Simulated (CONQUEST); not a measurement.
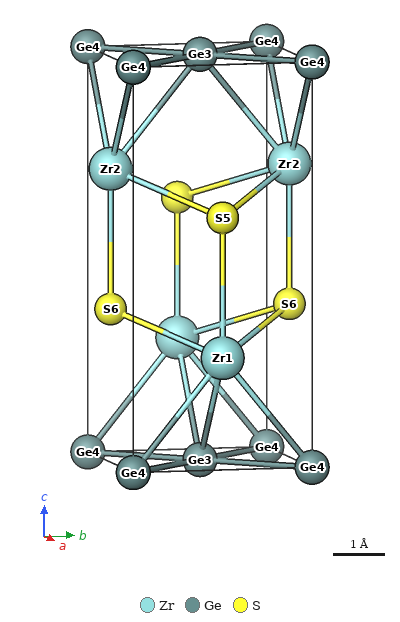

The input geometry (ball-and-stick view of the cell of the calculation, seen slightly off an axis; atoms are numbered from 1 in the order of the input). Near neighbours in the crystal (not all of them lie inside the picture): Zr has 4 Ge at 2.90 Å and 5 S at 2.73 to 2.81 Å; Ge has 4 Ge at 2.60 Å and 4 Zr at 2.90 Å; S has 5 Zr at 2.73 to 2.81 Å.

ZrGeS: density-of-states run

- system: ZrGeS (P4/nmm, 6 atoms in the cell)
- method: Kohn-Sham DFT of a periodic cell, PBE with D2, PseudoDojo NC PBE, no spin polarisation (CONQUEST 1.3)

The structure derives from an entry of the Crystallography Open Database. The geometry was changed: volume scaled by 1.04.

## The input
```
IO.Title ZrGeS
IO.Coordinates coords.dat
IO.FractionalAtomicCoords F
IO.Iprint 2
IO.Iprint_init 1
General.NumberOfSpecies 3
General.PseudopotentialType hamann
General.DistanceUnits A
General.DFT_D2 T
AtomMove.TypeOfRun static
AtomMove.FullStress T
Grid.GridCutoff 60
DM.SolutionMethod diagon
Diag.MPMesh T
Diag.GammaCentred T
Diag.MPMeshX 5
Diag.MPMeshY 5
Diag.MPMeshZ 2
Diag.kT 0.00183747
minE.SCTolerance 1e-6
SC.MaxIters 100
IO.AtomChargeOutput T
SC.KerkerPreCondition T
General.NeutralAtom F
SC.MaxPulay 2
IO.writeDOS T
IO.write_proj_DOS T
%block ChemicalSpeciesLabel
1 91.220 Zr
2 72.610 Ge
3 32.070 S
%endblock
```

Run as:
```bash
Conquest, then PostProcessCQ with the Process lines added to Conquest_input
```

## The program's output
```
Simulation cell dimensions:     3.6737 A  x     3.6737 A  x     8.1245 A

      Atomic coordinates (A )
         Atom         X         Y         Z  Species
            1    0.0000    3.4712    4.2375        1
            2    3.4712    0.0000   11.1157        1
            3    3.4712    3.4712    0.0000        2
            4    0.0000    0.0000    0.0000        2
            5    0.0000    3.4712    9.5496        3
            6    3.4712    0.0000    5.8035        3

         Monkhorst-Pack mesh:   5 x   5 x   2 gamma-centred
        This calculation includes non-local pseudopotentials,
         with a maximum core radius of      8.21534024

    Job title: ZrGeS
    Job to be run: static calculation

    Ground state search:
      Support functions represented with PAO basis
      1:1 PAO to SF mapping
      Non-spin-polarised electrons
      Solving for the K matrix using diagonalisation
      Using Fermi-Dirac smearing

    Integration grid size:     32 x   32 x   60

    Integration grid spacing:  0.115 A  x 0.115 A  x 0.135 A

    Number of species:  3
    --------------------------------------------------------
    |   #  mass (au)  Charge (e)  SF Rad (A )  NSF  Label  |
    --------------------------------------------------------
    |   1     91.220      12.000        4.604   19  Zr     |
    |   2     72.610      14.000        3.927   18  Ge     |
    |   3     32.070       6.000        3.385   13  S      |
    --------------------------------------------------------
          SCF tolerance:                 0.00000100
          SCF iterations:               100

    The functional used will be GGA PBE96

           radial cut-off to be used is taken to be max PAO cut-off radius for this species:    8.215340

           greatest ang. mom. for making density from PAOs:  2

           radial cut-off to be used is taken to be max PAO cut-off radius for this species:    7.094792

           greatest ang. mom. for making density from PAOs:  2

           radial cut-off to be used is taken to be max PAO cut-off radius for this species:    6.083497

           greatest ang. mom. for making density from PAOs:  2
    Minimum blocs/proc is      960. Maximum blocs/proc is      960

         edge lengths of orthorhombic supercell:    6.942317    6.942317   15.353128 a.u.

         set_ewald: cartesian components of real-cell primitive translations vectors:

         vector no:  1:    6.942317    0.000000    0.000000
         vector no:  2:    0.000000    6.942317    0.000000
         vector no:  3:    0.000000    0.000000   15.353128

         volume of real-space cell:         739.955758

         const_zeta_0:  0.142859067326E+01 const_zeta_1:  0.285718134653E+01
         const_phi_0:  0.519325712207E+01 const_phi_1:  0.521273940361E+01
         total charge:  0.640000000000E+02 mean-square charge:  0.125333333333E+03
         mean number density:  0.810859289424E-02 mean interparticle distance:  0.308784362113E+01

         cartesian components of reciprocal-space primitive vectors:

         basis vector no:  1:    0.905056    0.000000    0.000000
         basis vector no:  2:    0.000000    0.905056    0.000000
         basis vector no:  3:    0.000000    0.000000    0.409245

         radius of sphere inscribed in real-space cell:    3.471159

         no. of atoms in cell:    6

         lower bound on inter-particle separation:    3.471159

         run_mode:  0
 Ewald gamma:  0.695190130899E-01
 Ewald real_space cutoff distance:  0.196978203580E+02
 Ewald recip-space cutoff wavevector:  0.274873483735E+01

         set_ewald: Ewald Gaussian self-energy: -0.111865122694E+03 Ewald net-charge energy: -0.125074988884E+03

         integer limits for recip-space covering set:    3    3    6

         nos of partitions in cell edges:    1    1    4

         partition cell vectors:

         partition cell vector no:    1       6.942317    0.000000    0.000000
         partition cell vector no:    2       0.000000    6.942317    0.000000
         partition cell vector no:    3       0.000000    0.000000    3.838282

         diameter of sphere circumscribed round partition cell:   10.541534

        +++ ng_cover:       784
        +++ ncoverx, y, z:       7       7      16
        +++ nspanlx, y, z:       3       3       6
        +++ nx_origin, y, z:       1       1       1
    set_atom_dens: In set_atomic_density, electrons :      64.000000000000
 matrix_size & matrix_size_padH =          100         100

         ++++++ Ewald real-space energy:  0.325718661970E+02

         Ewald total energy: -0.190329561261E+03
    new_SC_potl: Starting.  Tolerance:  0.10000E-05

    PulayMixSC: Starting Pulay mixing, A_up =  0.500 A_dn =  0.500
    PulayMixSC: Spin non-polarised calculation.
    PulayMixSC: with Kerker preconditioning, q0 =  0.100
          Harris-Foulkes Energy            :      -302.238811912010476 Ha
          GroundState Energy (E-(1/2)TS)   :      -302.239074036726720 Ha
          Free Energy (E-TS)               :      -302.239336161442964 Ha
          DFT Total Energy                 :      -302.180994966840842 Ha
          Total number of electrons        :        64.000000000000227
    PulayMixSC: Pulay iteration     1 residual:              0.16643E-02
          Harris-Foulkes Energy            :      -302.217939470991269 Ha
          GroundState Energy (E-(1/2)TS)   :      -302.218357722818439 Ha
          Free Energy (E-TS)               :      -302.218775974645553 Ha
          DFT Total Energy                 :      -302.212792334998596 Ha
          Total number of electrons        :        64.000056930516422
    PulayMixSC: Pulay iteration     2 residual:              0.65505E-03
          Harris-Foulkes Energy            :      -302.216213744430036 Ha
          GroundState Energy (E-(1/2)TS)   :      -302.216561521005019 Ha
          Free Energy (E-TS)               :      -302.216909297580060 Ha
          DFT Total Energy                 :      -302.215369269702535 Ha
          Total number of electrons        :        64.000085810424252
    PulayMixSC: Pulay iteration     3 residual:              0.30798E-03
          Harris-Foulkes Energy            :      -302.215864115536476 Ha
          GroundState Energy (E-(1/2)TS)   :      -302.216242792056221 Ha
          Free Energy (E-TS)               :      -302.216621468575966 Ha
          DFT Total Energy                 :      -302.215676571039410 Ha
          Total number of electrons        :        64.000102313530761
    PulayMixSC: Pulay iteration     4 residual:              0.13098E-03
          Harris-Foulkes Energy            :      -302.215859598277291 Ha
          GroundState Energy (E-(1/2)TS)   :      -302.216220521500759 Ha
          Free Energy (E-TS)               :      -302.216581444724284 Ha
          DFT Total Energy                 :      -302.215817032459995 Ha
          Total number of electrons        :        64.000109250610791
    PulayMixSC: Pulay iteration     5 residual:              0.55513E-04
          Harris-Foulkes Energy            :      -302.215837215156569 Ha
          GroundState Energy (E-(1/2)TS)   :      -302.216206110127416 Ha
          Free Energy (E-TS)               :      -302.216575005098321 Ha
          DFT Total Energy                 :      -302.215832630670832 Ha
          Total number of electrons        :        64.000110982575833
    PulayMixSC: Pulay iteration     6 residual:              0.27082E-04
          Harris-Foulkes Energy            :      -302.215842434860235 Ha
          GroundState Energy (E-(1/2)TS)   :      -302.216208422137242 Ha
          Free Energy (E-TS)               :      -302.216574409414250 Ha
          DFT Total Energy                 :      -302.215841647109755 Ha
          Total number of electrons        :        64.000113052777976
    PulayMixSC: Pulay iteration     7 residual:              0.13416E-04
          Harris-Foulkes Energy            :      -302.215840261545338 Ha
          GroundState Energy (E-(1/2)TS)   :      -302.216207688905968 Ha
          Free Energy (E-TS)               :      -302.216575116266597 Ha
          DFT Total Energy                 :      -302.215840014361504 Ha
          Total number of electrons        :        64.000114047625857
    PulayMixSC: Pulay iteration     8 residual:              0.61352E-05
          Harris-Foulkes Energy            :      -302.215839889369306 Ha
          GroundState Energy (E-(1/2)TS)   :      -302.216206564945821 Ha
          Free Energy (E-TS)               :      -302.216573240522337 Ha
          DFT Total Energy                 :      -302.215839808352882 Ha
          Total number of electrons        :        64.000115123909723
    PulayMixSC: Pulay iteration     9 residual:              0.26040E-05
          Harris-Foulkes Energy            :      -302.215840773519346 Ha
          GroundState Energy (E-(1/2)TS)   :      -302.216207841482856 Ha
          Free Energy (E-TS)               :      -302.216574909446365 Ha
          DFT Total Energy                 :      -302.215840763042991 Ha
          Total number of electrons        :        64.000113701542617
    PulayMixSC: Pulay iteration    10 residual:              0.12398E-05
          Harris-Foulkes Energy            :      -302.215840580911561 Ha
          GroundState Energy (E-(1/2)TS)   :      -302.216207507983370 Ha
          Free Energy (E-TS)               :      -302.216574435055122 Ha
          DFT Total Energy                 :      -302.215840579458984 Ha
          Total number of electrons        :        64.000114571670437
    PulayMixSC: Pulay iteration    11 residual:              0.63482E-06
    PulayMixSC: Reached SCF tolerance of  0.63482E-06 after     11 iterations
      | Number of electrons      =        64.000115
      |* band energy as 2Tr[K.H] =       -80.293020676533956 Ha
      |  ion-ion energy          =      -190.329561261129982 Ha
      |  Ha correction           =       -81.630306746893822 Ha
      |  XC correction           =       -18.201949612041144 Ha
      | GS Energy as E-(1/2)TS   =      -302.216207507983370 Ha
      | Free Energy as E-TS      =      -302.216574435055122 Ha
      |* Harris-Foulkes energy   =      -302.215840580911561 Ha
      |* DFT total energy        =      -302.215840579458984 Ha
      |  estimated accuracy      =        -0.000000001452577 Ha
    get_E_and_F: Change in energy during last step of electronic optimisation:  0.19261E-06

    BIBLIOGRAPHY: Please consider citing the following references in the conquest.bib file

    CONQUEST:         Bowler2002pt, Miyazaki2004, Nakata2020
    Basis:            Bowler2019
    DM:               Bowler:2006xr
    Pseudopotentials: Hamann2013, Bowler2019
    XC functional:    Perdew1996
```

## File coords.dat
```
    3.6737159980     0.0000000000     0.0000000000
    0.0000000000     3.6737159980     0.0000000000
    0.0000000000     0.0000000000     8.1245252590
6
  0.0000000000   1.8368579990   2.2423689715 1 T T T
  1.8368579990   0.0000000000   5.8821562875 1 T T T
  1.8368579990   1.8368579990   0.0000000000 2 T T T
  0.0000000000   0.0000000000   0.0000000000 2 T T T
  0.0000000000   1.8368579990   5.0534547111 3 T T T
  1.8368579990   0.0000000000   3.0710705479 3 T T T
```

## File PostProcessCQ.log
```
CONQUEST charge density conversion and STM image simulation

D. R. Bowler (UCL) and A. Nakata (NIMS)

  Creating projected density of states (pDOS); also generating DOS

  Calculating density of states (DOS)
    Reading k-points from eigenvalues file, not setting from input file
    Fermi level:     -0.56605 Ha   (=   -15.403 eV)
  Reading bands between   -0.100E+13Ha and    0.100E+13Ha
  Bands     1 to   100 were written out by CONQUEST
  DOS lower limit set by user:     -1.16610 Ha
  DOS upper limit set by user:     -0.16610 Ha
  Sigma set by user:     0.005000 Ha
  Dividing DOS into   401 bins of width     0.002600 Ha
 iDOS_low is    17.999999999999755
  DOS between      -1.186 Ha and Ef integrates to       28.000 electrons
  DOS between      -1.186 Ha and      -0.146 Ha integrates to       69.403 electrons

  Calculating projected density of states (DOS)
    Resolving in l
    Producing pDOS for all atoms in cell
  Opening block file: hilbert_make_blk.dat
  Original run on        1 processors
  Results of integrating pDOS between      -1.186 and      -0.146 Ha (electrons per atom).
       Atom       Total        l=0        l=1        l=2
          1       3.414      0.284      0.688      2.442
          2       3.414      0.284      0.688      2.442
          3       4.102      1.394      2.295      0.413
          4       4.102      1.394      2.295      0.413
          5       6.484      1.804      4.528      0.152
          6       6.484      1.804      4.528      0.152
  Integrated pDOS:      28.000 electrons
```

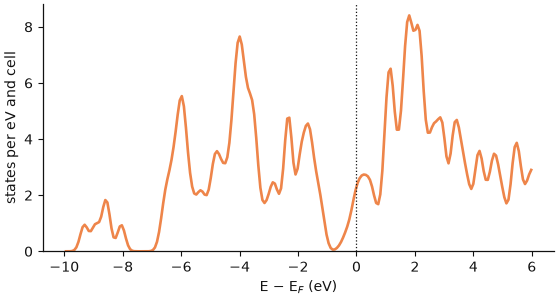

Density of states from the levels on the mesh of the run, whose fine structure reflects that mesh, with energies from the Fermi level of the run. At the top of the window the curve may fall because the computed bands end.

## Key numbers

| quantity | value |
| --- | --- |
| outcome | converged |
| space group (tolerance 0.01 Å) | P4/nmm (129) |
| electrons treated | 64 |
| free energy | −8223.7319 eV |
| Fermi energy of the self-consistent step | −15.403 eV |
| gap on the k-point mesh | none (metallic) |
| hardware | 1 thread of AMD EPYC (Zen 5), 16 GiB of memory available, shared host |
| wall time | 34 s |
| peak memory | 0.59 GiB |

Settings chosen away from the usual ones: SC.KerkerPreCondition set to T; General.NeutralAtom set to F; SC.MaxPulay set to 2. Points of doubt noted for this run: output prints bohr positions as angstrom.
